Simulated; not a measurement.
# Magnons of ZnCrF₆

ZnCrF₆, trigonal, space group R3̄ (No. 148), with a = 4.928 Å and c = 13.377 Å. Magnons computed with PBEsol with a Hubbard term (U − J = 3.5 eV on Cr, a chosen value on which the result depends), from exchange couplings between the atomic moments.

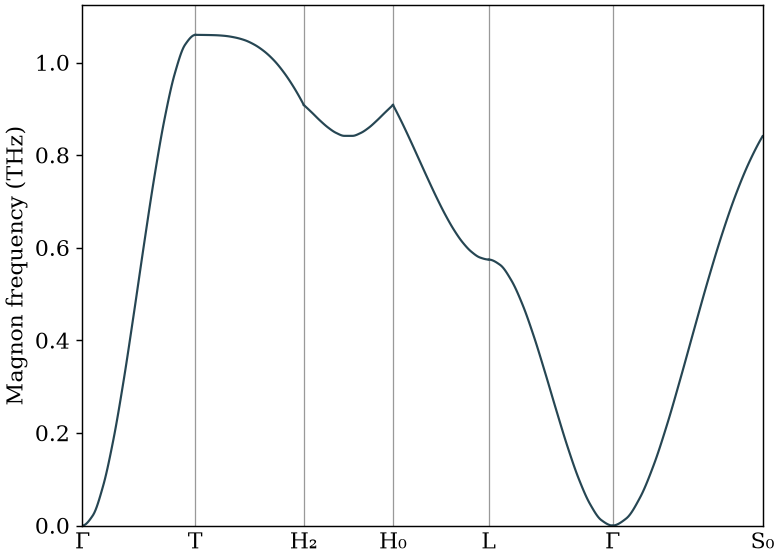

The order computed is ferromagnetic, with moments of 1.66 μB on Cr. It is the lowest of the few orders that were tried for this material, which needn't be the order found in nature. The one branch reaches up to 1.06 THz, at T. From Γ towards T the lowest branch starts as the square of the wavevector, as it should in a ferromagnet; the stiffness in that direction is about 22 meV Å². Spin–orbit coupling, which would open a small gap at Γ, is left out.

The run says nothing on whether this crystal structure is the stable one.

The run (SCF, exchange couplings and bands, from a saved state, PBEsol+U, spin-polarised, ZnCrF6, 8 atoms, k-mesh 8×8×8, cutoff 420 eV) took 4.5 min on 4 threads of Intel Xeon Platinum 8559C (Emerald Rapids), shared host. The earlier runs whose files it reads are not counted.
